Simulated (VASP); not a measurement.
# Majority and minority states of NiPt

NiPt in the tetragonal space group P4/mmm, with a = 2.710 Å and c = 3.578 Å. A PBEsol calculation by VASP (12 × 12 × 9 k-points). Moments: Ni 0.6 μB and Pt 0.3 μB, all in one direction. Other orders can lie lower. The curves are smoothed (Gaussian, σ = 0.1 eV). Projections count the spheres around the atoms.

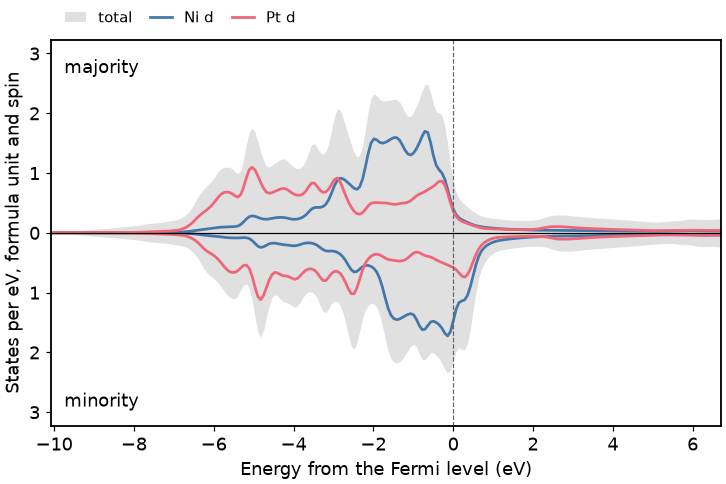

The net spin moment, the surplus of filled majority states, is 0.94 μB per formula unit. At the Fermi level the two spins have 0.87 (majority) and 2.1 (minority) states per eV and formula unit. Minority states prevail there. Averaged over filled and empty states, the Ni d states of the two spins are centred at −1.63 and −1.00 eV, an exchange splitting of 0.63 eV. Functionals of this kind give a moment to some metals in which none is measured.

Spin–orbit coupling is left out; with Pt it would split and shift some states. The run says nothing on whether this crystal structure is the stable one.

Measured cost: 49 s on 2 MPI ranks of AMD EPYC 7R43 (Zen 3), shared host (VASP, SCF and DOS, PBEsol, spin-polarised, NiPt, 2 atoms, k-mesh 12×12×9, cutoff 400 eV).
